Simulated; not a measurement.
# O_i (8-fold void) (−2) in a 56-atom cell of Na2WO4 (Fd-3m), part 2 of 2

How does the lattice of Na2WO4 (Fd-3m) respond to O_i (8-fold void) at charge −2, and which states lie at the filling edge? The model is a cell of 56 host atoms with 1 O put in.

Plane-wave PAW DFT, PBEsol and r2SCAN; relaxation and single points of a defect supercell at fixed charge in a uniform background.

So far: The starting structure; Relaxing the atoms, PBEsol.

**3. Single point on the relaxed structure**

Level of this step: plane-wave PAW DFT, PBEsol; single point of a charged defect supercell on the structure relaxed with PBEsol.

The relaxed structure is kept and the sampling changed to a 2×2×2 shifted mesh. This run also reports how far each state near the gap is spread.

The sampling is now a 2×2×2 shifted mesh.

File qm2.point/input.yaml:

```yaml
crystal:
  checkpoint: "../qm2.relax.run"
  host: checkpoint
total_charge: -2
basis:
  ecutwfc: 420
  xc_grid: 2
hamiltonian:
  xc: pbesol
kpoints:
  mp_grid: { grid: [2, 2, 2], shift: [0.5, 0.5, 0.5] }
scf:
  occupations: { method: fermi_dirac, width: 0.01 }
  max_iter: 60
output:
  forces: true
  eigenvalues: true
  charged_corrections:
    epsilon: 2.87
    static_epsilon: 6.09
    defect_position: [0.25, 0.25, 0.25]
  eigenstates: { localisation: true }
  populations: true
  band_densities: [{ bands: [v1, v1] }, { bands: [c1, c1] }]
  write_density: true
  write_potential: true
  volumetric_format: npy
checkpoint:
  read: "../qm2.relax.run"
  write: "../qm2.point.run"
  compress: false
  write_wavefunctions: false
  write_every: 100000
```

Run with:

```
$ dft run input.yaml --threads 4 --pin off --max-ram 7536MiB --backend cpu --events-out ev --progress --plain --runs-dir out
```

Numbers of over 12 decimals in the logs are rounded to 6 here.

Output:

```text
[...]
crystal.checkpoint: the structure is that of <dir>, a `relax` run, at its step 6: its result, under pbesol at a charge of -2 e; 57 atoms read, 0 with a starting moment; crystal.structure_sha256 for this input is
[...]
Crystal: 57 atoms, lattice volume = 755.835 Å³
Basis set: ecut = 420 eV, 14771 PW (Γ), exchange–correlation on 128×128×128 points (8 copies of the dense FFT grid, shifted against one another)
Bands: 285, of which v1, the nominal top of the filled ones, is band 228 counted from 1 (227 counted from 0)
Symmetry: 1 space group operations
[...]
k-points: 4 of 8 (time reversal used)
[...]
Stability of the state it starts from, as read at its close in the unpolarized treatment: not read negative (Ritz values of 1 − χ₀K, real part plus size of imaginary part, from 1.1 to 1.3, by its mixing steps under no symmetry)
[...]
iter 1 solved again at ethr=3.24e-7 eV; its pass at ethr=3.10e-3 eV (dr2=1.48e-3 eV) is discarded
[...]
SCF iter   8: F=-124193.184455 eV  HF=-124193.184455 eV  |F-HF|=2.10e-8  |Δ(HF+E_count)|=   1.51e-8  Δρ=2.57e-6  dr2=2.97e-8  ethr=2.19e-11  ⟨swp⟩=8.0  Hψ=5823  notcnv=0
SCF 1 converged in 8 iterations: F = -124193.184455 eV  dr2 = 2.97e-8
[...]
SCF converged after 8 iterations
Free energy (F): -124193.184455 eV
[...]
Internal energy: -124193.184455 eV  (E = F + TS)
E sigma→0 (E₀):  -124193.184455 eV
Fermi energy:    8.923645 eV
[...]
--- Forces (eV/Å), atoms counted from 1 ---
  atom   1  Na    -0.00025325    -0.00216034    -0.00123487
  atom   2  Na     0.00097802     0.00043545     0.00279438
  [... 2 atoms left out ...]
  atom   5  Na    -0.00125829     0.00039966     0.00031047
  [... 3 atoms left out ...]
  atom   9  Na    -0.00416365     0.00166771    -0.00191950
  [... 3 atoms left out ...]
  atom  13  Na    -0.00438824     0.00073728     0.00165926
  [... 24 atoms left out ...]
  atom  38  O      0.00390863     0.00331991     0.00241829
  [... 2 atoms left out ...]
  atom  41  O     -0.00972840     0.00674164     0.00644878
  [... 3 atoms left out ...]
  atom  45  O      0.00656985    -0.01342884     0.01000145
  [... 3 atoms left out ...]
  atom  49  O      0.01205916     0.01225790    -0.01589193
  [... 3 atoms left out ...]
  atom  53  O      0.02878863     0.03138409     0.03081893
  [... 3 atoms left out ...]
  atom  57  O     -0.00270061    -0.01571579    -0.01597424
  max |Σ_I F_I| component: 1.72e-4 eV/Å
--- Charged-cell corrections in eV (Makov–Payne, q = -2.000 e, ε = 2.870 of the electrons, 6.090 with the ions) ---
[...]
E_corr1          = +3.125568  (monopole, q²α_M/2εL)
  F Makov-Payne    = n/a  (the rows are of the electrons' constant alone; dft place-levels tells what screens the charge)
[...]
--- Band table (eV) ---
[...]
[... further k-points left out ...]
--- Löwdin populations: 57 sites ---
  site symbol       q [e]
     0     Na      8.2891
     1     Na      8.2733
  [... 2 atoms left out ...]
     4     Na      8.2891
  [... 3 atoms left out ...]
     8     Na      8.2891
  [... 3 atoms left out ...]
    12     Na      8.2891
  [... 24 atoms left out ...]
    37      O      6.7422
  [... 2 atoms left out ...]
    40      O      6.5677
  [... 3 atoms left out ...]
    44      O      6.5650
  [... 3 atoms left out ...]
    48      O      6.5648
  [... 3 atoms left out ...]
    52      O      6.5640
  [... 3 atoms left out ...]
    56      O      7.1523
  spilling = 0.004829 (of n_electrons = 456.000000)
--- Band densities, each state counted as filled ---
  window                                       electrons  max residual (eV)  cut levels
  bands: [v1, v1]                               2.000000             2.3e-9           0
  bands: [c1, c1]                               2.000000             3.0e-5           0
```

Run time: 51 s. Hardware: 4 threads of Arm Neoverse V2, shared host; peak memory 3.9 GiB; 3.3 min of CPU time.

Reading the cycles: dr2 is the Hartree energy of the density residual (eV), the measure of convergence; HF is the Harris–Foulkes estimate of the energy, which meets the free energy F at convergence.

Under PBEsol at a 2×2×2 shifted mesh the largest force component on this structure is 0.03 eV/Å.

From eigenstates.tsv, first k-point; energies on the run's zero. The participation number counts the atoms that a state is spread over, of 57; bands count from 0.

```
spin  band  energy (eV)  occupation  participation  largest share on  share
both   222        4.459        2.00           10.9               O53   0.20
both   223        4.462        2.00           11.8               O53   0.19
both   224        4.471        2.00           12.7               O49   0.13
both   225        8.386        2.00            1.7               O57   0.76
both   226        8.394        2.00            1.7               O57   0.75
both   227        8.399        2.00            1.7               O57   0.76
both   228        9.441        0.00           10.0               W19   0.17
both   229        9.464        0.00            8.6               W19   0.29
both   230        9.465        0.00            8.7               W18   0.25
both   231        9.513        0.00           10.2               W19   0.23
both   232        9.513        0.00           10.1               W18   0.20
```

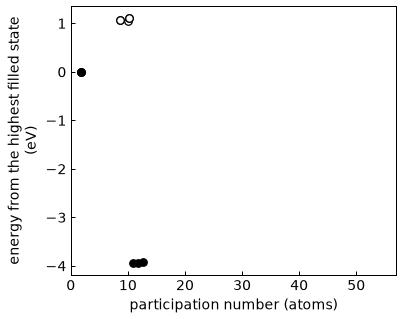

States next to the filling edge at the first k-point: energy against spread. Filled marks are occupied, open marks empty.

Under PBEsol at the first k-point of a 2×2×2 shifted mesh, the highest filled state is spread over 2 of 57 atoms, and the lowest empty one, 1.04 eV above it, is spread over 10 of 57 atoms.

Löwdin populations of the atoms near the centre, and their excess over far atoms of the same element, which can also hold differences between inequivalent host sites (the log counts sites from 0):

```
atom  distance from the centre (Å)  electrons  excess
 O57                          0.02      7.152   0.375
Na13                          2.01      8.289   0.016
 Na5                          2.01      8.289   0.016
 Na9                          2.02      8.289   0.016
 Na1                          2.03      8.289   0.016
 O41                          2.51      6.568  -0.210
 O49                          2.51      6.565  -0.213
 O53                          2.52      6.564  -0.214
```

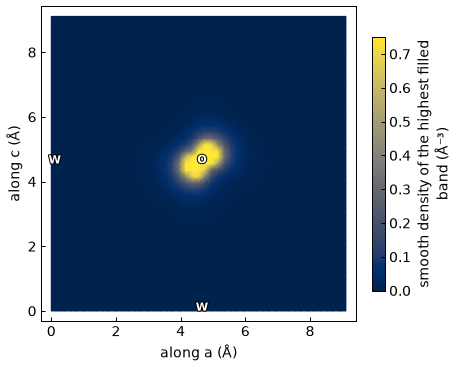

Smooth density of the highest filled band in the ac plane at fractional y = 0.250, through the centre, with atoms of W and O within 0.45 Å of it.

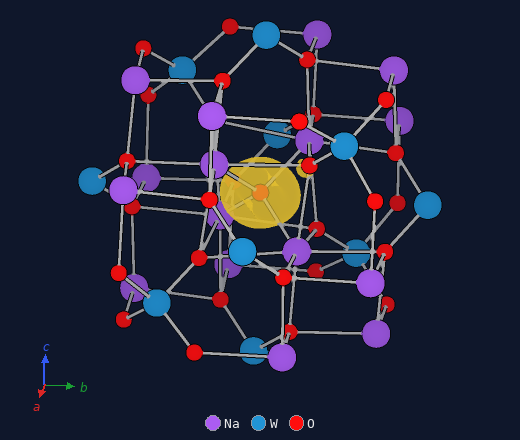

Surface of smooth density of the highest filled band = 0.066 Å⁻³, which holds about 70 % of the integral of its size. Atoms within 5.5 Å of the centre are drawn.

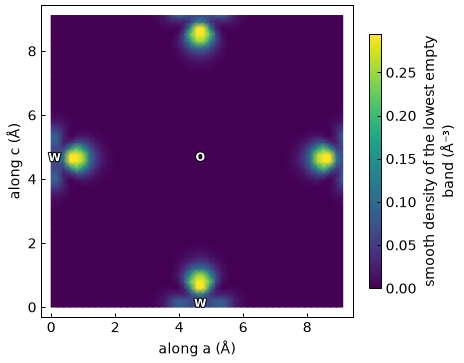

Smooth density of the lowest empty band in the ac plane at fractional y = 0.250, through the centre, with atoms of W and O within 0.45 Å of it.

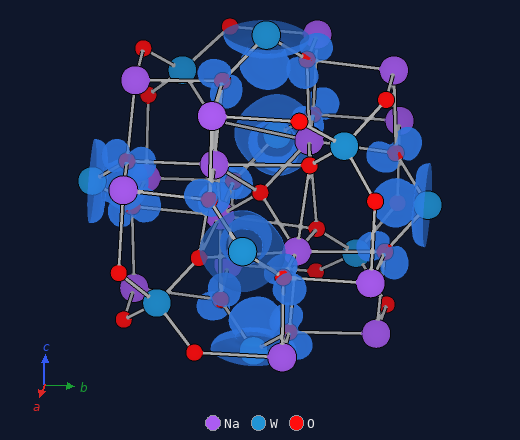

Surface of smooth density of the lowest empty band = 0.018 Å⁻³, which holds about 70 % of the integral of its size. Atoms within 5.5 Å of the centre are drawn.

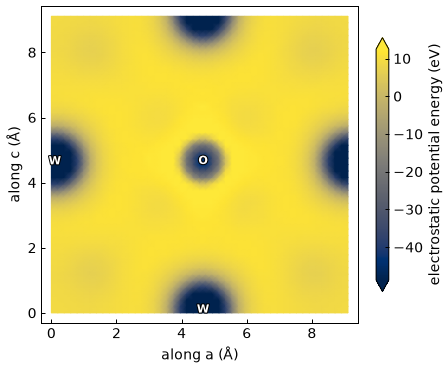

Electrostatic potential energy in the ac plane at fractional y = 0.250, through the centre, with atoms of W and O within 0.45 Å of it. With pseudopotentials it is smooth inside the atoms' cores, unlike the true potential.

**4. Single point, r2SCAN**

r2SCAN on the same structure is run to see how far the result rests on the functional, though not on the errors that semilocal functionals share; the sampling changes too, to one point at (¼, ¼, ¼), so differences hold both changes.

The sampling is now one point at (¼, ¼, ¼).

File qm2.r2scan/input.yaml:

```yaml
crystal:
  checkpoint: "../qm2.relax.run"
  host: checkpoint
total_charge: -2
basis:
  ecutwfc: 500
  xc_grid: 2
hamiltonian:
  xc: r2scan
kpoints:
  mp_grid: { grid: [1, 1, 1], shift: [0.25, 0.25, 0.25] }
scf:
  occupations: { method: fermi_dirac, width: 0.01 }
  max_iter: 60
output:
  forces: true
  eigenvalues: true
  charged_corrections:
    epsilon: 2.87
    static_epsilon: 6.09
    defect_position: [0.25, 0.25, 0.25]
checkpoint:
  write: "../qm2.r2scan.run"
  compress: false
  write_wavefunctions: false
  write_every: 100000
```

Output:

```text
[...]
Crystal: 57 atoms, lattice volume = 755.835 Å³
Basis set: ecut = 500 eV, 19213 PW (Γ), exchange–correlation on 144×144×144 points (8 copies of the dense FFT grid, shifted against one another)
Bands: 285, of which v1, the nominal top of the filled ones, is band 228 counted from 1 (227 counted from 0)
Symmetry: 1 space group operations
[...]
k-points: 1
[...]
SCF iter   1: F=—  HF=-125786.967239 eV  |F-HF|=—  |Δ(HF+E_count)|=         —  Δρ=2.00e-2  dr2=6.22e0  dr2_τ=3.26e0  ethr=1.77e-3  ⟨swp⟩=7.0  Hψ=1007  notcnv=0  defer=25
[...]
SCF iter   3: F=—  HF=-125786.199883 eV  |F-HF|=—  |Δ(HF+E_count)|=   1.23e-1  Δρ=4.54e-3  dr2=4.94e-1  dr2_τ=1.43e-2  ethr=2.11e-4  ⟨swp⟩=2.0  Hψ=412  notcnv=0  defer=28
[...]
Fermi energy:    9.018180 eV
[...]
--- Forces (eV/Å), atoms counted from 1 ---
  atom   1  Na     0.00578495    -0.00809802    -0.00766047
  atom   2  Na     0.00425205     0.00591547     0.00997137
  [... 2 atoms left out ...]
  atom   5  Na    -0.00748183     0.00715449    -0.00620288
  [... 3 atoms left out ...]
  atom   9  Na    -0.01039310    -0.00336332     0.00368674
  [... 3 atoms left out ...]
  atom  13  Na     0.00287072     0.00826837     0.00898511
  [... 24 atoms left out ...]
  atom  38  O     -0.06564263    -0.07817439    -0.06718872
  [... 2 atoms left out ...]
  atom  41  O      0.20294626    -0.20130915    -0.20214160
  [... 3 atoms left out ...]
  atom  45  O     -0.20439020     0.20171685    -0.20069441
  [... 3 atoms left out ...]
  atom  49  O     -0.19826038    -0.19885209     0.19955727
  [... 3 atoms left out ...]
  atom  53  O      0.20957908     0.21404690     0.21311216
  [... 3 atoms left out ...]
  atom  57  O      0.00977758    -0.00535221    -0.00611048
  max |Σ_I F_I| component: 4.43e-3 eV/Å
[...]
E_corr1          = +3.125568  (monopole, q²α_M/2εL)
[...]
--- Band table (eV) ---
[...]
[key lines of the parts left out:]
SCF converged after 12 iterations
Free energy (F): -125786.091789 eV
```

Wall time 26 s (4 threads); peak memory 1.9 GiB; 100 s of CPU time.

Under r2SCAN at one point at (¼, ¼, ¼) the largest force component on this structure is 0.21 eV/Å, so it isn't at rest in these settings. Filled and empty levels lie 1.05 eV apart, against 1.04 eV under PBEsol at the same k-points.

From the caveats of place-levels on the PBEsol run of this state at a 2×2×2 shifted mesh, each cut to its opening words:

- charge −2: it parts from the run that its charge is read beside by 2 carriers, of which the mean alone is read, by the spins about the atoms: that is narrow, but one of [...]
- charge −2: its alignment with the host at atomic sites is doubtful: the mean over the far sites moves by +0.2667 eV from their farther parts to their nearer, more than [...]

**5. Outcome**

```json
{
 "charge": "−2",
 "total moment": "none, the run has no spin polarisation",
 "energy gained in the first finished relaxation of this state as set up": "3.99 eV, from the start as set up",
 "largest displacement from the places given at the start (PBEsol)": "0.36 Å",
 "neighbours of O57 (PBEsol)": "Na 2.02, Na 2.02, Na 2.02, Na 2.02, O 2.50, O 2.51, O 2.51, O 2.52 Å",
 "correction by place-levels, image charge and alignment (PBEsol)": "0.95 eV",
 "highest filled state at the first k-point": "spread over 2 of 57 atoms",
 "lowest empty state at the first k-point": "1.04 eV above it, spread over 10 of 57 atoms"
}
```

At charge −2 the cell relaxes by 3.99 eV from its start (a figure that depends in part on that start) in its first finished relaxation; after the last one (PBEsol) atoms stand up to 0.36 Å from the places given at the start; at the first k-point the highest filled state is spread over 2 of 57 atoms and the lowest empty one lies 1.04 eV above it. place-levels (PBEsol) holds charge −2 at 0 μB (lowest) and 2 μB (1.17 eV over the lowest), and puts (−1/−2) at 4.58 eV above the valence top, with a gap of 4.98 eV. The energy fell by 3.992 eV from the randomly displaced start; against the sites as typed, O53 ends farthest off, by 0.36 Å, once the mean shift is taken out. Against a neutral run at the same places, place-levels reads the difference in charge as narrow (1.45 Å where it is widest against the cell, wide from 1.58 Å); the carrier so read can be that of either run. Keep in mind: PBEsol makes the gap too small and tends to spread out bound carriers; spin–orbit coupling, which can matter with heavy atoms, is left out.

[Logs are printed without paths, hosts, clocks, repeated set-up lines and the standing remarks that a program may print on its own settings, such as how far it seeks lower states.]

[Hosts, paths, dates, database ids (printed as entryN), source tags and the programs' standing remarks are cut or masked in the printed files.]

[A defect's name tells the site on which it was built; relaxed atoms can leave that site.]

[For some hosts the program warned that the k-mesh of the response run may be too coarse for force constants and the static dielectric constant; such warnings are not shown here.]
